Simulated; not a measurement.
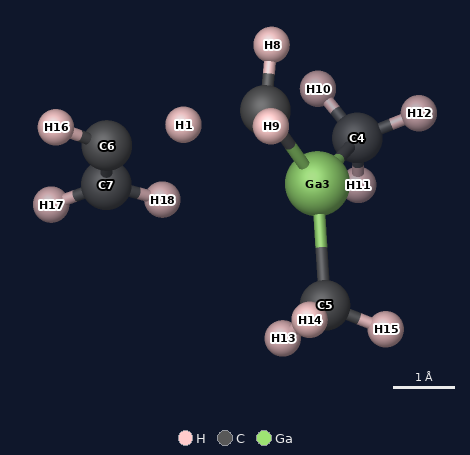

*The input geometry (ball-and-stick view, seen at a tilt; atoms are numbered from 1 in the order of the input). Sticks mark near contacts.*

Bond lengths as drawn: C–C 1.30 Å, C–Ga 2.01 to 2.05 Å and C–H 1.07 to 1.09 Å.

# Geometry relaxation, with input and output: C₅H₁₂Ga (part 1 of 2)

The run: geometry relaxation of C₅H₁₂Ga, multiplicity 2. Method and program: UKS PBE0-D4/def2-SVP.

The input holds or restrains some coordinates. Forces given for the steps count only the free coordinates. Figures and captions count atoms from 1; the log counts them from 0 in places.

## Input file
```yaml
crystal:
  periodic: [false, false, false]
  atoms:
    - {symbol: H, position_ang: [1.631400, -0.807700, -0.445700]}
    - {symbol: C, position_ang: [1.776900, 0.206400, 0.503700]}
    - {symbol: Ga, position_ang: [-0.125800, 0.847500, 0.643800]}
    - {symbol: C, position_ang: [-1.329000, 0.182100, 2.157600]}
    - {symbol: C, position_ang: [-0.876500, 2.092900, -0.789900]}
    - {symbol: C, position_ang: [1.240100, -1.797300, -1.346400]}
    - {symbol: C, position_ang: [-0.047600, -1.984300, -1.443500]}
    - {symbol: H, position_ang: [2.217200, -0.306000, 1.361000]}
    - {symbol: H, position_ang: [2.513100, 0.868400, 0.046200]}
    - {symbol: H, position_ang: [-1.097500, -0.855500, 2.412200]}
    - {symbol: H, position_ang: [-2.382900, 0.235300, 1.871200]}
    - {symbol: H, position_ang: [-1.207000, 0.775500, 3.068900]}
    - {symbol: H, position_ang: [-1.596600, 1.554800, -1.414000]}
    - {symbol: H, position_ang: [-0.091600, 2.475300, -1.446900]}
    - {symbol: H, position_ang: [-1.402500, 2.948200, -0.356200]}
    - {symbol: H, position_ang: [2.025300, -2.312600, -1.866700]}
    - {symbol: H, position_ang: [-0.496500, -2.723000, -2.100400]}
    - {symbol: H, position_ang: [-0.750500, -1.399700, -0.854900]}
basis:
  gaussian: {orbitals: def2-SVP}
magnetization: {spin_polarized: true, initial_magnetization: 1}
hamiltonian: {xc: pbe0, dispersion: d4}
relax: {f_tol: 0.04, max_steps: 150, escape_saddle: false, constraints: [{distance: [0, 5]}, {distance: [0, 1]}]}
```

Machine: 4 CPU threads, shared host.

Command:
```bash
dft run in.yaml --threads 4 --pin off --events-out ev --progress --plain --max-ram 63488MiB --backend cuda --devices 0, --max-vram 37GiB
```

## Output
```
Functional definition: PBE0
  name "PBE0"
  cite "Adamo & Barone, J. Chem. Phys. 110, 6158 (1999) doi:10.1063/1.478522"
  cite "Perdew, Burke & Ernzerhof, Phys. Rev. Lett. 77, 3865 (1996) doi:10.1103/PhysRevLett.77.3865"
  parent pbe
  parameter a = 0.25
  parameter kappa = 0.804
  parameter beta = 0.06672455060314922
  exchange = (1 - a)*pbe_x(kappa = kappa, mu = beta*pi^2/3) + a*exact_x
  correlation = pbe_c(beta = beta)
1814 factors; integrals over basis functions are off by at most 3.4e-4 eV
mean field evaluation 1: about -57717.3056 eV, gradient 5.4e1 eV
mean field evaluation 2: about -57714.1829 eV, gradient 5.9e1 eV
mean field evaluation 4: about -57731.2125 eV, gradient 1.9e0 eV
mean field evaluation 8: about -57731.2532 eV, gradient 2.8e-1 eV
mean field evaluation 16: about -57731.2543 eV, gradient 3.0e-3 eV
mean field -57731.25431740 eV, -2121.5844645147 hartree, gradient 5.8e-5 eV, S^2 0.763239; 0 other end points of the search recorded, 0 dependent functions left out
the calculation of the forces begins
reference -57731.25435350 eV, -2121.5844658413 hartree; 37, 36 occupied and 125, 126 virtual orbitals, 1814 factors
relax step   1: F+E_penalty+E_count = -57731.57537679 eV  Δ(F+E_penalty+E_count) = +0.000e0 eV  max|allowed force component| = 9.375e-1 eV/Å  Δτ_max = 0.0000 Å  (37 SCF iters, accepted)
  distance H 0 - C 5 held at 1.394161 Å   reaction = +1.5213e0 eV/Å
  distance H 0 - C 1 held at 1.396757 Å   reaction = +4.5074e-1 eV/Å
these checks for a lower state are left out or cut short: starts, cluster_reference, orbital_swaps, neighbouring_geometries, increment
1814 factors; integrals over basis functions are off by at most 4.1e-4 eV
mean field -57731.38266441 eV, -2121.5891811805 hartree, gradient 1.6e-5 eV, S^2 0.763642; 0 other end points of the search recorded, 0 dependent functions left out
[... from here on the field's lines of each further geometry are left out, up to the last ...]
relax step   2: F+E_penalty+E_count = -57731.70706281 eV  Δ(F+E_penalty+E_count) = -1.317e-1 eV  max|allowed force component| = 3.204e-1 eV/Å  Δτ_max = 0.0898 Å  (38 SCF iters, accepted)
relax step   3: F+E_penalty+E_count = -57731.71359200 eV  Δ(F+E_penalty+E_count) = -6.529e-3 eV  max|allowed force component| = 2.201e-1 eV/Å  Δτ_max = 0.1335 Å  (37 SCF iters, accepted)
relax step   4: F+E_penalty+E_count = -57731.72272630 eV  Δ(F+E_penalty+E_count) = -9.134e-3 eV  max|allowed force component| = 8.872e-2 eV/Å  Δτ_max = 0.1331 Å  (37 SCF iters, accepted)
relax step   5: F+E_penalty+E_count = -57731.72473833 eV  Δ(F+E_penalty+E_count) = -2.012e-3 eV  max|allowed force component| = 2.587e-2 eV/Å  Δτ_max = 0.0489 Å  (36 SCF iters, accepted)
relax step   6: F+E_penalty+E_count = -57731.72559044 eV  Δ(F+E_penalty+E_count) = -8.521e-4 eV  max|allowed force component| = 3.219e-2 eV/Å  Δτ_max = 0.0526 Å  (37 SCF iters, accepted)
relax step   7: F+E_penalty+E_count = -57731.72630811 eV  Δ(F+E_penalty+E_count) = -7.177e-4 eV  max|allowed force component| = 2.763e-1 eV/Å  Δτ_max = 0.1803 Å  (37 SCF iters, accepted)
relax step   8: F+E_penalty+E_count = -57731.72773085 eV  Δ(F+E_penalty+E_count) = -1.423e-3 eV  max|allowed force component| = 7.559e-2 eV/Å  Δτ_max = 0.0320 Å  (39 SCF iters, accepted)
relax step   9: F+E_penalty+E_count = -57731.72887904 eV  Δ(F+E_penalty+E_count) = -1.148e-3 eV  max|allowed force component| = 3.445e-2 eV/Å  Δτ_max = 0.0580 Å  (36 SCF iters, accepted)
relax step  10: F+E_penalty+E_count = -57731.72955515 eV  Δ(F+E_penalty+E_count) = -6.761e-4 eV  max|allowed force component| = 1.607e-1 eV/Å  Δτ_max = 0.1966 Å  (36 SCF iters, accepted)
relax step  11: F+E_penalty+E_count = -57731.73109276 eV  Δ(F+E_penalty+E_count) = -1.538e-3 eV  max|allowed force component| = 9.153e-2 eV/Å  Δτ_max = 0.0146 Å  (33 SCF iters, accepted)
the calculation of the forces begins
reference -57731.41405299 eV, -2121.5903346893 hartree; 37, 36 occupied and 125, 126 virtual orbitals, 1814 factors
relax step  12: F+E_penalty+E_count = -57731.73253102 eV  Δ(F+E_penalty+E_count) = -1.438e-3 eV  max|allowed force component| = 1.675e-2 eV/Å  Δτ_max = 0.0395 Å  (35 SCF iters, accepted)
  distance H 0 - C 5 held at 1.394161 Å   reaction = +1.1884e0 eV/Å
  distance H 0 - C 1 held at 1.396757 Å   reaction = +2.3794e-1 eV/Å
```

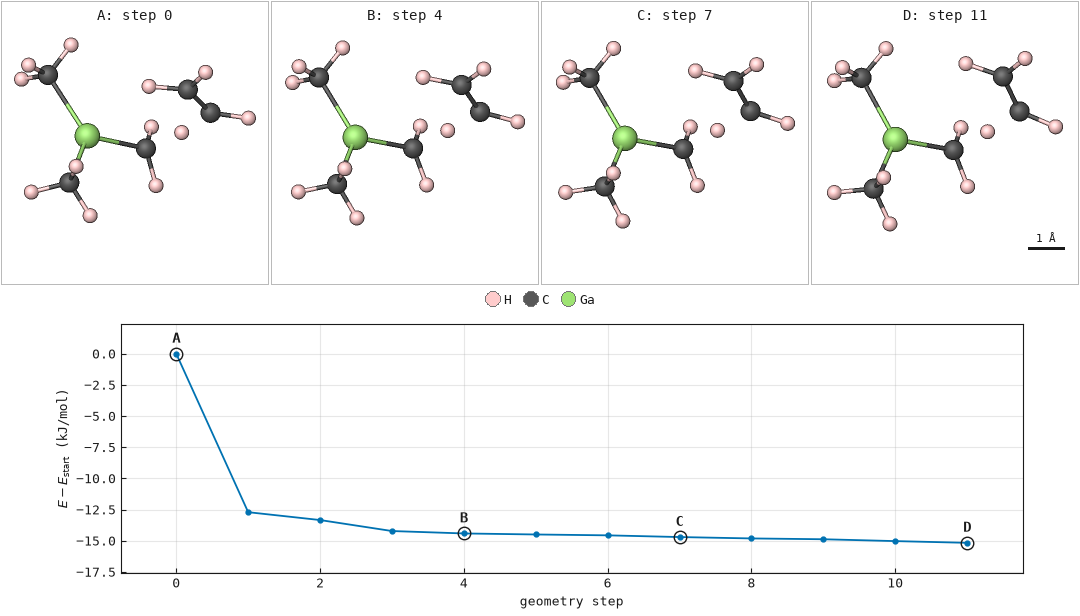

*Frames of the restrained relaxation (ball-and-stick view, seen at an oblique angle) above the curves, on which the letters mark them (the first geometry is step 0 here and step 1 in the log).*

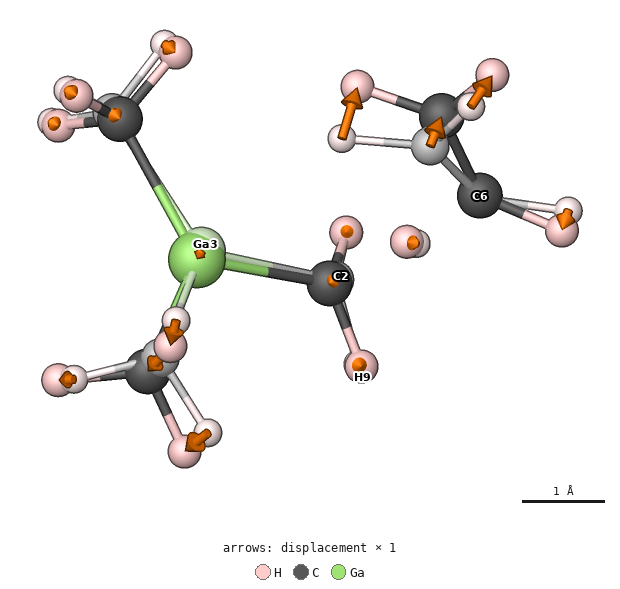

*Start (faint) and end (solid) with the displacements as orange arrows, at true length (ball-and-stick view, seen at an oblique angle). The two geometries are laid on each other by the best rigid fit.*

The energy falls by 15.2 kJ/mol in 11 geometry steps. Largest force component: 0.94 eV/Å at the start, 0.017 eV/Å at the end. The largest move after the best rigid fit is that of H18, 0.70 Å. By element the largest moves are H 0.70 Å, C 0.42 Å, Ga 0.12 Å. Among the contacts that change: Ga3–C4 2.045 → 1.973 Å, Ga3–C5 2.042 → 1.970 Å, C2–Ga3 2.013 → 1.958 Å, C6–H16 1.074 → 1.094 Å. Among the angles that change: Ga3–C4–H12 112.0° → 109.3°. (Atoms are counted from 1 in the order of the input.)

```
1814 factors; integrals over basis functions are off by at most 4.2e-4 eV
mean field -57731.41401690 eV, -2121.5903333633 hartree, gradient 2.1e-5 eV, S^2 0.763674; 1 other end points of the search recorded, 0 dependent functions left out
the calculation of the forces begins
reference -57731.41405299 eV, -2121.5903346893 hartree; 37, 36 occupied and 125, 126 virtual orbitals, 1814 factors
Total energy: -57731.73256711 eV, -2121.6020398674 hartree
Atom 0 at     1.465630    -0.764002    -0.476153 Å, force    -0.206489    -0.709215    -0.592834 eV/Å
Atom 1 at     1.682949     0.268665     0.438889 Å, force    -0.045520    -0.171591    -0.153149 eV/Å
Atom 2 at    -0.142972     0.956110     0.601074 Å, force     0.011775     0.008045     0.003839 eV/Å
Atom 3 at    -1.331729     0.170371     1.965741 Å, force    -0.005970    -0.005577     0.008437 eV/Å
Atom 4 at    -0.784205     2.338185    -0.647928 Å, force    -0.007102     0.003191    -0.007826 eV/Å
Atom 5 at     1.179866    -1.809391    -1.353185 Å, force     0.246641     0.895267     0.747582 eV/Å
Atom 6 at    -0.025321    -2.347173    -1.258222 Å, force    -0.002851     0.001470    -0.000613 eV/Å
Atom 7 at     2.130401    -0.299347     1.266865 Å, force    -0.002594    -0.005842    -0.001815 eV/Å
Atom 8 at     2.439704     0.848560    -0.108503 Å, force    -0.003089     0.001785    -0.002551 eV/Å
Atom 9 at    -1.064237    -0.873342     2.192175 Å, force    -0.001362     0.001358    -0.001216 eV/Å
Atom 10 at    -2.391618     0.211168     1.671522 Å, force     0.002338    -0.003221    -0.004916 eV/Å
Atom 11 at    -1.234722     0.739555     2.906623 Å, force     0.003785    -0.000656    -0.005921 eV/Å
Atom 12 at    -1.419249     1.862689    -1.415231 Å, force     0.005740     0.001770    -0.000026 eV/Å
Atom 13 at     0.035960     2.856440    -1.166053 Å, force     0.000323    -0.000553    -0.000373 eV/Å
Atom 14 at    -1.409583     3.087134    -0.137095 Å, force     0.002063    -0.000967     0.003660 eV/Å
Atom 15 at     1.976391    -2.077640    -2.053943 Å, force     0.006863    -0.008879    -0.002209 eV/Å
Atom 16 at    -0.352361    -3.166232    -1.912162 Å, force    -0.005161     0.010368     0.001723 eV/Å
Atom 17 at    -0.754903    -2.001451    -0.514413 Å, force     0.000611    -0.016753     0.008205 eV/Å
Dipole moment:     0.010127    -0.028560    -0.026132 e Å
```

## Trajectory as extended XYZ (Å, eV, eV/Å), 12 frames, from step=1 to step=12
```
18
Properties=species:S:1:pos:R:3:forces:R:3 step=1 energy=-57731.57538
H     1.6314   -0.8077   -0.4457   -0.2973  -0.5098  -0.4540
C     1.7769    0.2064    0.5037   -0.9844   0.0669  -0.0891
Ga   -0.1258    0.8475    0.6438   -0.2040   0.1180   0.0320
C    -1.3290    0.1821    2.1576    0.5483   0.2314  -0.8257
C    -0.8765    2.0929   -0.7899    0.4659  -0.5741   0.6682
C     1.2401   -1.7973   -1.3464    0.9449   1.2272   1.1213
C    -0.0476   -1.9843   -1.4435   -0.6820  -0.0528  -0.0042
H     2.2172   -0.3060    1.3610    0.0340  -0.2685   0.1952
H     2.5131    0.8684    0.0462    0.1508   0.1676  -0.3057
H    -1.0975   -0.8555    2.4122    0.1182  -0.2598   0.0491
H    -2.3829    0.2353    1.8712   -0.2338   0.0536  -0.1120
H    -1.2070    0.7755    3.0689    0.1232   0.2136   0.1686
H    -1.5966    1.5548   -1.4140   -0.1873  -0.1971  -0.1086
H    -0.0916    2.4753   -1.4469    0.2330   0.0522  -0.1328
H    -1.4025    2.9482   -0.3562   -0.1294   0.1556   0.2008
H     2.0253   -2.3126   -1.8667    0.5750  -0.3507  -0.3660
H    -0.4965   -2.7230   -2.1004   -0.1417  -0.2888  -0.2741
H    -0.7505   -1.3997   -0.8549   -0.3335   0.2153   0.2366
18
Properties=species:S:1:pos:R:3:forces:R:3 step=2 energy=-57731.70706
H     1.5791   -0.7905   -0.4165   -0.3161  -0.6695  -0.5188
C     1.7259    0.2348    0.5206   -0.2229  -0.0621  -0.1680
Ga   -0.1370    0.8767    0.6536   -0.0229  -0.0631  -0.0592
C    -1.3063    0.1971    2.1159    0.2023   0.0991  -0.3204
C    -0.8544    2.0845   -0.7555    0.1964  -0.1751   0.2853
C     1.2361   -1.7963   -1.3189    0.3731   0.9609   0.7853
C    -0.0587   -2.0181   -1.4457   -0.1347   0.0068   0.0040
H     2.1745   -0.3129    1.3607    0.0112  -0.0215   0.0079
H     2.4686    0.8587    0.0012   -0.0118  -0.0238  -0.0054
H    -1.0545   -0.8403    2.3790    0.0145  -0.0272   0.0339
H    -2.3670    0.2485    1.8327   -0.0501   0.0068   0.0316
H    -1.1627    0.8162    3.0146   -0.0157   0.0167   0.0760
H    -1.5720    1.5277   -1.3772   -0.0523  -0.0129  -0.0335
H    -0.0619    2.4743   -1.4087    0.0107   0.0254  -0.0338
H    -1.3934    2.9291   -0.3022   -0.0505   0.0511  -0.0183
H     2.0564   -2.2702   -1.8597    0.0801  -0.0586  -0.0613
H    -0.4755   -2.7440   -2.1532    0.0186  -0.0674  -0.0176
H    -0.7973   -1.4751   -0.8408   -0.0299   0.0144   0.0123
```

The PBE0-D4/def2-SVP run behind this (18 atoms in its input) took 14 s of wall time on one NVIDIA H100 GPU, with 4 threads of AMD EPYC 7R13. The machine and GPU were shared with other jobs. The program was a development build.
